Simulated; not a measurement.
# SnS2 (Berndtite-2T): optical spectrum from first principles, part 2 of 2

Wanted: where SnS2 (Berndtite-2T) starts to absorb, how strongly, and its refractive index. The cell comes from an older database entry, whose edges can differ from later determinations, mostly by under a per cent.

DFT, PBE, plane-wave PAW, default files, scalar-relativistic, independent-particle optical response without local fields.

So far. Step 2 (Ground state and bands): There is a gap, 1.42 eV on the path, so no carriers' term is needed. The cell is left with a pressure of 4.3 GPa and forces up to 0.25 eV/Å, as it stands unrelaxed at this level.

The database entry behind the starting cell differs from later determinations by our own check (c about 0.5 % short), so it need not match the best structure at ambient conditions.

## 3. Spectrum

The spectrum is a sum over vertical transitions between filled and empty bands at the fixed density, so many empty bands are needed.

This step: DFT, PBE, plane-wave PAW, default files, scalar-relativistic, independent-particle optical response without local fields.

input.yaml

```yaml
crystal:
  lattice:
    - [3.639, 0.0, 0.0]
    - [-1.8195, 3.1514664444, 0.0]
    - [0.0, 0.0, 5.868]
  atoms:
    - { symbol: Sn, position: [0.0, 0.0, 0.0] }
    - { symbol: S, position: [0.6666666667, 0.3333333333, 0.75] }
    - { symbol: S, position: [0.3333333333, 0.6666666667, 0.25] }
kpoints:
  mp_grid: { grid: [7, 7, 4] }
scf:
  occupations: { method: fixed }
hamiltonian:
  xc: pbe
  pseudopotentials: { kind: paw }
output:
  optics:
    e_range: [0, 22]
    de: 0.05
    sigma: 0.1
    nscf_kmesh: { grid: [12, 12, 6] }
    bands: { spectra_wanted_up_to: 22 }
```

On the command line:

```
$ dft run input.yaml --threads 4 --pin off --max-ram 8192MiB --backend cpu --events-out ev --progress --plain --runs-dir out
```

Numbers of over 12 decimals in the logs are rounded to 6 here.

Output:

```text
[...]
Crystal: 3 atoms, lattice volume = 67.295 Å³
Basis set: ecut = 420 eV, 1315 PW (Γ)
Bands: 17, of which v1, the nominal top of the filled ones, is band 13 counted from 1 (12 counted from 0)
Symmetry: 12 space group operations
[...]
k-points: 28 of 196
[...]
SCF iter   1: F=—  HF=-7829.398303 eV  |F-HF|=—  |Δ(HF+E_count)|=         —  Δρ=1.12e-3  dr2=7.08e-4  ethr=1.77e-3  ⟨swp⟩=5.0  Hψ=2237  notcnv=0  defer=52
[...]
SCF iter   9: F=-7829.397729 eV  HF=-7829.397729 eV  |F-HF|=1.82e-12  |Δ(HF+E_count)|=  5.09e-11  Δρ=5.62e-8  dr2=2.50e-12  ethr=1.00e-12  ⟨swp⟩=3.0  Hψ=2115  notcnv=0
SCF 1 converged in 9 iterations: F = -7829.397729 eV  dr2 = 2.50e-12
[...]
NSCF: frozen V_eff on 100 k-points
output.optics: what the bands over the 51 summed would add to eps1, eps2 and the energy-loss function is held between a lower and an upper bound (7 Lanczos steps). eps1, eps2 and their loss function (loss_summed_bands) are given on every row as the summed bands alone make them. Along an axis, on a row where the two bounds hold the loss function to about 1 % of the greater of itself and 0.5 % of |1/eps|, its cell (loss_completed) is given, with the completed eps1 and eps2 that it is formed of (a cell that is left empty reads nan in the table and null in the record). The two bounds hold it so along every axis on all 441 rows up to 22.000 eV. [rest of the remark cut]
SCF converged after 9 iterations
Free energy (F): -7829.397729 eV
[...]
Internal energy: -7829.397729 eV  (E = F + TS)
E sigma→0 (E₀):  -7829.397729 eV
Fermi energy:    6.652985 eV
[...]
--- Band table (eV; the first three rows and the last of 28) ---
  k-point 0: bands = [... 9 lower, 5.9937, 6.2730, 6.2730, 6.6530, 8.6266, 10.3000, 12.0884, 12.0884]
  k-point 1: bands = [... 9 lower, 5.9422, 5.9422, 6.3500, 6.3500, 9.3177, 10.3454, 11.9532, 11.9532]
  k-point 2: bands = [... 9 lower, 5.9054, 5.9054, 6.4127, 6.4127, 9.7838, 10.3835, 11.8265, 11.8265]
  k-point 27: bands = [... 9 lower, 2.7396, 3.4223, 6.1520, 6.3153, 9.6249, 11.9026, 12.2853, 13.6668]
```

It took 19 s on 4 threads of Intel Xeon Platinum 8488C (Sapphire Rapids), shared host; peak memory 1.2 GiB.

This step gave:

| Item | Value |
| --- | --- |
| electronic dielectric constant ε∞, mean over x, y and z (by symmetry where fewer were run) | 8.782 |
| absorption onset, first axis (α over 10⁴ cm⁻¹, or the direct gap if that lies higher) | 1.964 eV |
| main peak of Im epsilon, first axis | 5.531 eV |
| centre of weight of the strongest loss peak in the window | 18.21 eV |
| photocurrent from vertical transitions in a film 500 nm thick on a perfect mirror (two passes), AM1.5G, no front reflection, all carriers collected | 15.07 mA/cm² |
| least direct gap on the mesh | 1.964 eV |
| bands summed | 51 |
| spectra valid up to | 31.58 eV |
| program's estimate of the k-sum error in Im epsilon | 0.13 % |
| electrons in the f-sum | 20.27 |

The Im ε has structure finer than the step of the table below, so its rows give means over 1 eV, whole bins alone (the curve runs from 0 to 22 eV). Peaks (eV: height): E ∥ x or y 4.3: 16.0, 5.5: 16.7, 6.3: 11.1, 8.9: 6.44; E ∥ z 2.5: 7.03, 5.6: 15.8, 6.3: 17.2.

Table of Im ε by photon energy; means over each step:

```
photon energy (eV)  E ∥ x or y  E ∥ z
                 1           0      0
                 2       0.835   2.68
                 3        4.30   5.50
                 4        12.0   3.58
                 5        14.1   7.78
                 6        11.8   15.3
                 7        6.55   10.1
                 8        3.61   3.84
                 9        4.80   4.75
                10        2.82   3.41
                11        1.88   1.88
                12        1.30   1.41
                13        1.05   1.15
                14       0.844  0.715
                15       0.529  0.453
                16       0.375  0.395
                17       0.318  0.355
                18       0.252  0.291
                19       0.196  0.228
                20       0.152  0.167
                21       0.117  0.107
```

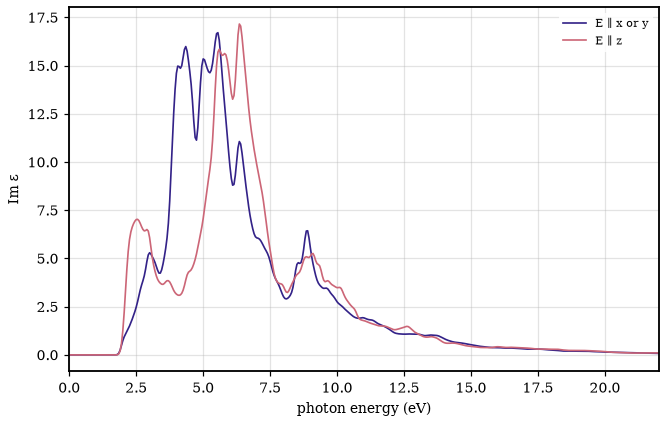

Im ε against photon energy.

The Re ε by photon energy:

```csv
photon energy (eV),E ∥ x or y,E ∥ z
0,8.97,8.40
2,11.9,13.6
4,14.3,7.77
6,-3.51,2.91
8,-1.97,-2.52
10,-2.47,-2.31
12,-1.50,-1.40
14,-0.920,-0.956
16,-0.309,-0.238
18,-0.00228,0.0277
20,0.247,0.213
22,0.445,0.448
```

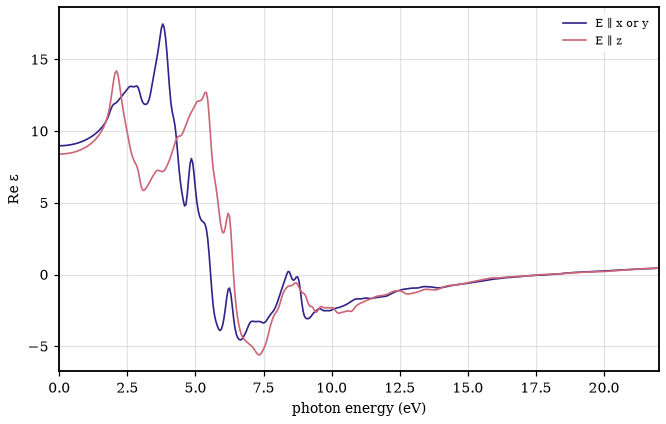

Re ε, plotted against photon energy.

The reflectivity at normal incidence has structure finer than the step of the table below, so its rows give means over 1 eV, whole bins alone (the curve runs from 0 to 22 eV). Peaks (eV: height): E ∥ x or y 4.3: 44.8, 5.8: 53.0, 6.7: 54.0, 12.1: 51.2, 15.2: 48.9; E ∥ z 2.1: 34.8, 7.5: 59.7, 10.8: 55.9, 14.0: 55.3.

Table of reflectivity at normal incidence by photon energy; means over each step:

```
photon energy (eV)  E ∥ x or y (%)  E ∥ z (%)
                 1            26.0       25.0
                 2            29.9       31.5
                 3            33.3       27.4
                 4            42.1       25.8
                 5            43.4       35.2
                 6            49.9       45.9
                 7            51.1       55.7
                 8            40.2       46.0
                 9            42.4       39.1
                10            49.1       47.3
                11            47.4       52.5
                12            49.2       45.9
                13            42.7       47.7
                14            45.7       51.6
                15            48.2       50.6
                16            43.1       37.8
                17            34.2       30.9
                18            27.4       24.1
                19            17.1       17.2
                20            11.0       12.3
                21            6.62       6.74
```

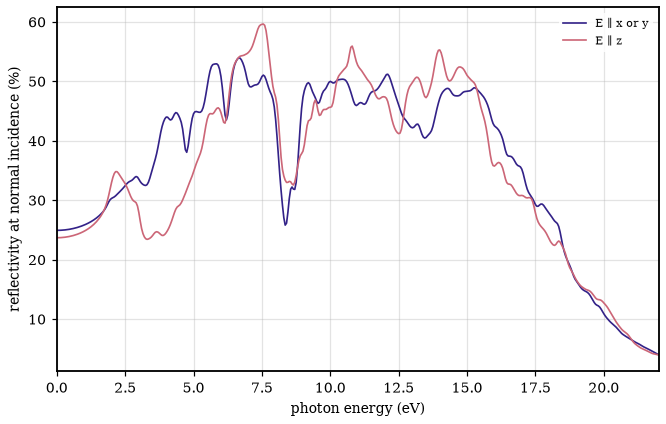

Reflectivity at normal incidence, plotted against photon energy.

Loss function −Im 1/ε at q → 0 against energy loss; read off at these points:

| energy loss (eV) | E ∥ x or y | E ∥ z |
| --- | --- | --- |
| 1.0 | 0 | 0 |
| 2.0 | 0.00524 | 0.00676 |
| 3.0 | 0.0294 | 0.0806 |
| 4.0 | 0.0350 | 0.0448 |
| 5.0 | 0.0566 | 0.0370 |
| 6.0 | 0.0907 | 0.0678 |
| 7.0 | 0.126 | 0.0814 |
| 8.0 | 0.232 | 0.187 |
| 9.0 | 0.141 | 0.183 |
| 10.0 | 0.201 | 0.199 |
| 11.0 | 0.292 | 0.241 |
| 12.0 | 0.329 | 0.357 |
| 13.0 | 0.526 | 0.384 |
| 14.0 | 0.541 | 0.482 |
| 15.0 | 0.817 | 0.869 |
| 16.0 | 1.58 | 1.80 |
| 17.0 | 2.76 | 2.50 |
| 18.0 | 3.96 | 3.39 |
| 18.4 | 4.56 | 3.71 |
| 18.6 | 3.99 | 3.77 |
| 19.0 | 3.16 | 3.14 |
| 20.0 | 1.78 | 2.29 |
| 21.0 | 0.865 | 0.746 |
| 22.0 | 0.378 | 0.477 |

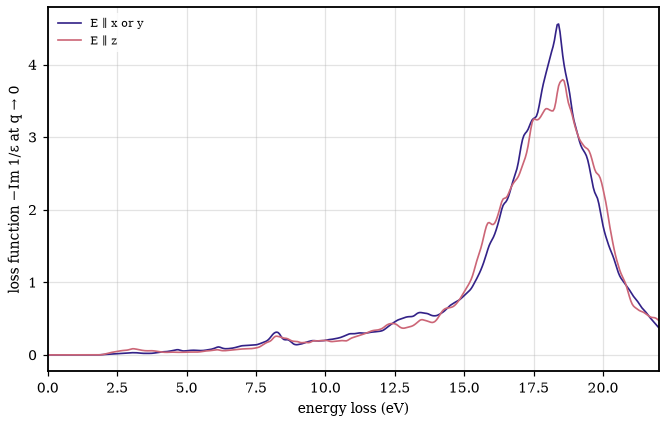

Loss function −Im 1/ε at q → 0, plotted against energy loss.

Refractive index n and extinction k against photon energy:

| photon energy (eV) | n, E ∥ x or y | k, E ∥ x or y | n, E ∥ z | k, E ∥ z |
| --- | --- | --- | --- | --- |
| 0 | 3.00 | 0 | 2.90 | 0 |
| 2 | 3.45 | 0.107 | 3.69 | 0.170 |
| 4 | 4.17 | 1.75 | 2.84 | 0.555 |
| 6 | 1.85 | 2.64 | 2.95 | 2.40 |
| 8 | 0.904 | 1.67 | 0.955 | 1.85 |
| 10 | 0.783 | 1.76 | 0.967 | 1.80 |
| 12 | 0.484 | 1.32 | 0.529 | 1.30 |
| 14 | 0.403 | 1.04 | 0.309 | 1.03 |
| 16 | 0.300 | 0.632 | 0.351 | 0.601 |
| 18 | 0.354 | 0.357 | 0.401 | 0.365 |
| 20 | 0.517 | 0.143 | 0.492 | 0.171 |
| 22 | 0.670 | 0.0577 | 0.674 | 0.0747 |

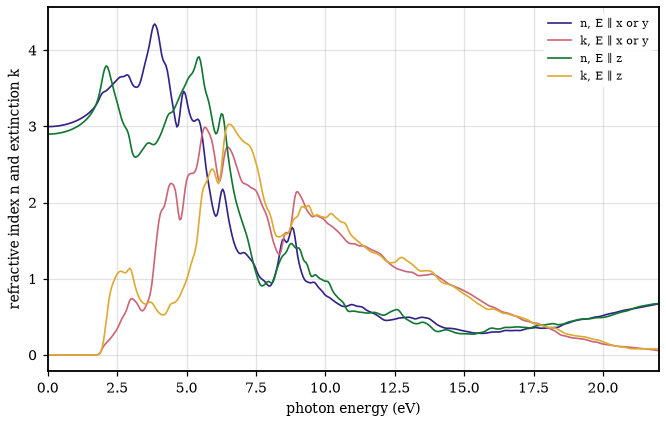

Refractive index n and extinction k, plotted against photon energy.

At chosen wavelengths:

| wavelength (nm) | n xy | k xy | R (%) xy | 1/α xy | n z | k z | R (%) z | 1/α z |
| --- | --- | --- | --- | --- | --- | --- | --- | --- |
| 1550 | 3.04 | 0.000 | 25.5 | over 1 mm | 2.95 | 0.000 | 24.4 | over 1 mm |
| 1064 | 3.10 | 0.000 | 26.2 | over 1 mm | 3.02 | 0.000 | 25.3 | over 1 mm |
| 800 | 3.20 | 0.000 | 27.4 | over 1 mm | 3.16 | 0.000 | 27.0 | over 1 mm |
| 633 | 3.43 | 0.078 | 30.1 | 645 nm | 3.61 | 0.098 | 32.1 | 514 nm |
| 532 | 3.55 | 0.251 | 31.6 | 169 nm | 3.54 | 0.923 | 34.0 | 46 nm |
| 405 | 3.54 | 0.733 | 33.1 | 44 nm | 2.64 | 1.032 | 26.2 | 31 nm |
| 365 | 3.67 | 0.578 | 33.7 | 50 nm | 2.68 | 0.694 | 23.6 | 42 nm |

Rows near the edge hang on the gap, which this functional as a rule makes too small, and phonon-assisted absorption is left out.

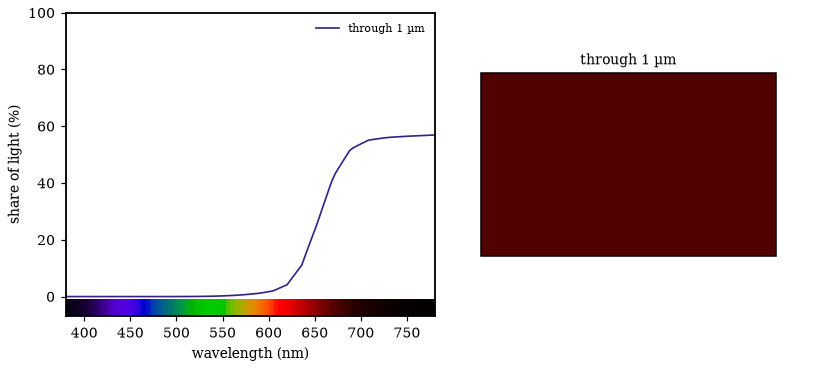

Light through 1 µm across the visible range, with the colour that it makes of daylight (sRGB).

Through 1 µm of it, D65 light comes out red, dark (x = 0.685, y = 0.314; 2 % transmitted). A larger true gap would move the edge to shorter wavelengths and change the colour.

At 1064 nm the birefringence n(z) − n(x) is -0.076: the crystal is uniaxial negative at this level.

The f-sum over the summed bands holds 20.3 of the cell's 26 electrons outside the frozen cores, 12 of which lie in bands more than 12 eV below the Fermi level, whose transitions come at higher energies. Up to 22 eV the strength has a mean oscillator energy of 6.0 eV, close to the main peak.

## 4. Static response with local fields

Perturbation theory gives the static response with local fields and the functional's kernel, and it needs no empty bands.

This step: DFT, PBE, plane-wave PAW, default files, scalar-relativistic, static field response by perturbation theory with local fields.

input.yaml, as its differences from that of step 3:

```diff
@@ -16,8 +16,2 @@
   pseudopotentials: { kind: paw }
-output:
-  optics:
-    e_range: [0, 22]
-    de: 0.05
-    sigma: 0.1
-    nscf_kmesh: { grid: [12, 12, 6] }
-    bands: { spectra_wanted_up_to: 22 }
+dielectric: {}
```

Output:

```text
[...]
Crystal: 3 atoms, lattice volume = 67.295 Å³
Basis set: ecut = 420 eV, 1315 PW (Γ), exchange–correlation on 50×50×80 points (8 copies of the dense FFT grid, shifted against one another)
Bands: 17, of which v1, the nominal top of the filled ones, is band 13 counted from 1 (12 counted from 0)
Symmetry: 12 space group operations
k-points: 60 of 196 (irreducible under 2 space group operations, time reversal used)
[...]
SCF iter   1: F=—  HF=-7829.398285 eV  |F-HF|=—  |Δ(HF+E_count)|=         —  Δρ=1.12e-3  dr2=7.10e-4  ethr=1.77e-3  ⟨swp⟩=5.0  Hψ=4795  notcnv=0  defer=113
[...]
SCF iter   9: F=-7829.397679 eV  HF=-7829.397679 eV  |F-HF|=9.09e-13  |Δ(HF+E_count)|=  1.73e-11  Δρ=5.99e-8  dr2=2.87e-12  ethr=1.00e-12  ⟨swp⟩=4.0  Hψ=3617  notcnv=0
SCF 1 converged in 9 iterations: F = -7829.397679 eV  dr2 = 2.87e-12
[...]
DFPT response loops at Γ: preconditioner auto → Resta (q_TF=auto, 2.328 Å⁻¹)  ε∞=6.4 (no band partly filled); β = 1.00, the filter's whole step (`scf.mixing.beta` (0.50) is not read by the response loops at its default; to damp them type it under 1.00, their step now; it binds the ground state too); Broyden in place of MSR1
── the response to a field inside a basis, on 8×8×4 k-points: an SCF that follows is theirs, and a resumed run solves both again ──
Bands: 14, of which v1, the nominal top of the filled ones, is band 13 counted from 1 (12 counted from 0)
k-points: 72 of 256 (irreducible under 4 space group operations)
[...]
Eigensolver: Dense (72 Hₖ)
SCF iter   1: F=—  HF=-7829.396801 eV  |F-HF|=—  |Δ(HF+E_count)|=         —  Δρ=1.05e-4  dr2=4.35e-6  ethr=1.00e-1
[...]
SCF iter   3: F=-7829.396803 eV  HF=-7829.396803 eV  |F-HF|=5.29e-8  |Δ(HF+E_count)|=   7.38e-7  Δρ=1.36e-5  dr2=6.98e-8  ethr=3.13e-9
SCF 1 converged in 3 iterations: F = -7829.396803 eV  dr2 = 6.98e-8
[...]
SCF converged after 9 iterations
Free energy (F): -7829.397679 eV
[...]
Internal energy: -7829.397679 eV  (E = F + TS)
E sigma→0 (E₀):  -7829.397679 eV
Fermi energy:    6.652969 eV
[...]
--- Band table (eV; the first three rows and the last of 60) ---
  k-point 0: bands = [... 9 lower, 5.9937, 6.2731, 6.2731, 6.6530, 8.6266, 10.3000, 12.0884, 12.0884]
  k-point 1: bands = [... 9 lower, 5.9422, 5.9422, 6.3500, 6.3500, 9.3177, 10.3453, 11.9532, 11.9532]
  k-point 2: bands = [... 9 lower, 5.9055, 5.9055, 6.4127, 6.4127, 9.7838, 10.3835, 11.8265, 11.8265]
  k-point 59: bands = [... 9 lower, 3.8030, 4.2000, 5.6031, 6.3564, 9.2203, 11.8226, 12.9527, 13.0715]
--- Dielectric response (ions clamped): 3 representative field directions + reference, inside a basis on a mesh of 256 k-points (Σ response iterations 18) ---
  ε∞ (high-frequency dielectric tensor):
        8.421081     0.000000     0.000000
        0.000000     8.421081    -0.000000
        0.000000     0.000000     6.146002
  Born effective charges Z* (e; rows j = field, columns β = displacement):
    site 0:
         4.89977    0.00000    0.00000
        -0.00000    4.89977   -0.00000
         0.00000   -0.00000    1.85612
    site 1:
        -2.44989   -0.00000   -0.00000
         0.00000   -2.44989    0.00000
        -0.00000    0.00000   -0.92806
    site 2:
        -2.44989   -0.00000   -0.00000
         0.00000   -2.44989    0.00000
        -0.00000    0.00000   -0.92806
  Z* charge neutrality: 1.314e-2 e pre-enforcement
  solved inside a basis spanned on kpoints, on 8×8×4 k-points, its susceptibility summed on 14×14×8: ε∞ is read to err by 4.0e-2, Z* by 5.1e-2 e (field_mesh: kpoints solves on kpoints); Z* is corrected for what the basis lacks
```

Run time: 20 s. Hardware: 4 threads; peak memory 0.69 GiB; 74 s of CPU time.

Numbers from this step:

| Item | Value |
| --- | --- |
| electronic dielectric constant ε∞, mean over x, y and z (by symmetry where fewer were run) | 7.663 |

ε∞ with local fields:

```
8.42 0.00 0.00
0.00 8.42 0.00
0.00 0.00 6.15
```

Diagonal elements. Born, by row:

| atom | Z*xx (e) | Z*yy (e) | Z*zz (e) |
| --- | --- | --- | --- |
| Sn1 | 4.9 | 4.9 | 1.856 |
| S2 | -2.45 | -2.45 | -0.928 |
| S3 | -2.45 | -2.45 | -0.928 |

The principal values of the ε∞ with local fields are 6.15, 8.42 and 8.42.

## 5. Outcome

```
gap on the path                                                                                                                                     : 1.42 eV
least direct gap on the path                                                                                                                        : 1.95 eV
electronic dielectric constant ε∞, mean over x, y and z (by symmetry where fewer were run) (independent particles)                                  : 8.78
absorption onset, first axis (α over 10⁴ cm⁻¹, or the direct gap if that lies higher)                                                               : 1.96 eV
main peak of Im epsilon, first axis                                                                                                                 : 5.53 eV
centre of weight of the strongest loss peak in the window, first axis                                                                               : 18.2 eV
photocurrent from vertical transitions in a film 500 nm thick on a perfect mirror (two passes), AM1.5G, no front reflection, all carriers collected : 15.1 mA/cm²
electronic dielectric constant ε∞, mean over x, y and z (by symmetry where fewer were run) (static response with local fields)                      : 7.66
```

What this shows: At this level (PBE, independent particles) SnS2 has a mean ε∞ = 8.78 (7.66 with local fields) and n = 3.04 at 1550 nm (E ∥ x); absorption sets in near 2.0 eV, and Im ε peaks at 5.5 eV (E ∥ x). The gap is indirect (1.42 eV), so absorption without phonons can begin only at the direct gap of 1.95 eV. Absorption passes 10⁴ cm⁻¹ from the direct gap on, 1.96 eV, inside the visible range. The strongest loss structure up to 22 eV has its centre of weight at 18.2 eV; a free-electron gas of the 20.3 electrons in the f-sum would put its plasmon at 20.4 eV. Distinct maxima of Im ε, read by a parabola through the highest points, lie at 4.34 eV (16), 5.02 eV (15), 5.53 eV (17) and 6.36 eV (11) for E ∥ x or y. The f-sum over the summed bands holds 20.3 of the cell's 26 electrons outside the frozen cores, 12 of which lie in bands more than 12 eV below the Fermi level, whose transitions come at higher energies. Up to 22 eV the strength has a mean oscillator energy of 6.0 eV, close to the main peak. Through 1 µm of it, D65 light comes out red, dark (x = 0.685, y = 0.314; 2 % transmitted). A larger true gap would move the edge to shorter wavelengths and change the colour. At 1064 nm the birefringence n(z) − n(x) is -0.076: the crystal is uniaxial negative at this level. In the base spectrum excitons and phonon-assisted transitions are missing, and so are local fields; PBE gaps are as a rule too small, which pulls the onset down and ε∞ up. In the base run ε includes the program's bounded estimate of what the bands above those summed add. Spin-orbit coupling is left out although heavy atoms are present.

[Logs are printed without paths, hosts, clocks, repeated set-up lines and the standing remarks that a program may print on its own settings, such as how far it seeks lower states.]

[Hosts, paths, dates, database ids (printed as entryN), source tags and the programs' standing remarks are cut or masked in the printed files.]
